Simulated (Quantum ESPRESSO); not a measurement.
# The crystal structure of BaZnAsF

BaZnAsF (space group P4/nmm, No. 129), with a = 4.196 Å and c = 9.455 Å. Cell and atoms were relaxed with PBEsol in Quantum ESPRESSO.

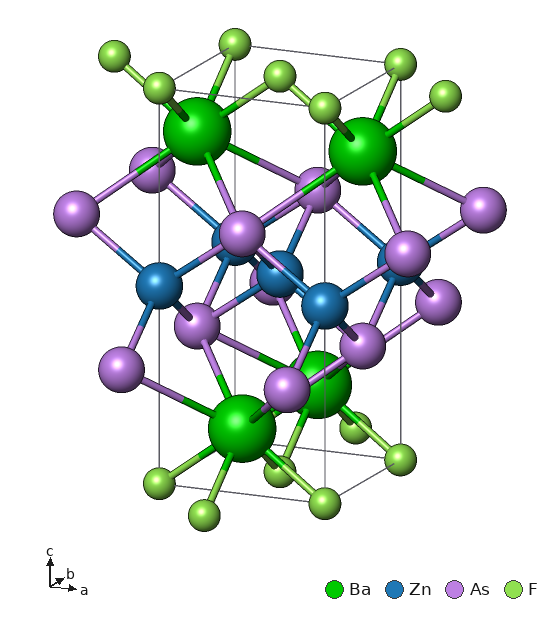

Thin lines mark the conventional cell. Atoms beyond the cell are drawn where they complete the neighbours of those inside.

**By how many As or F atoms is Ba surrounded, and in which shape?** Four F and four As, at the corners of a distorted square antiprism, four at 2.61 Å and four at 3.41 Å.

**By how many As atoms is Zn surrounded, and in which shape?** Four As, at the corners of a regular tetrahedron, 2.57 Å away.

Run time: 18 min on 4 MPI ranks of Arm Neoverse V2, shared host (Quantum ESPRESSO's pw.x, cell relaxation, PBEsol, BaZnAsF, 8 atoms, k-mesh 8×8×4, cutoff 1142.9 eV).

[This study's Quantum ESPRESSO runs used version 7.5.]
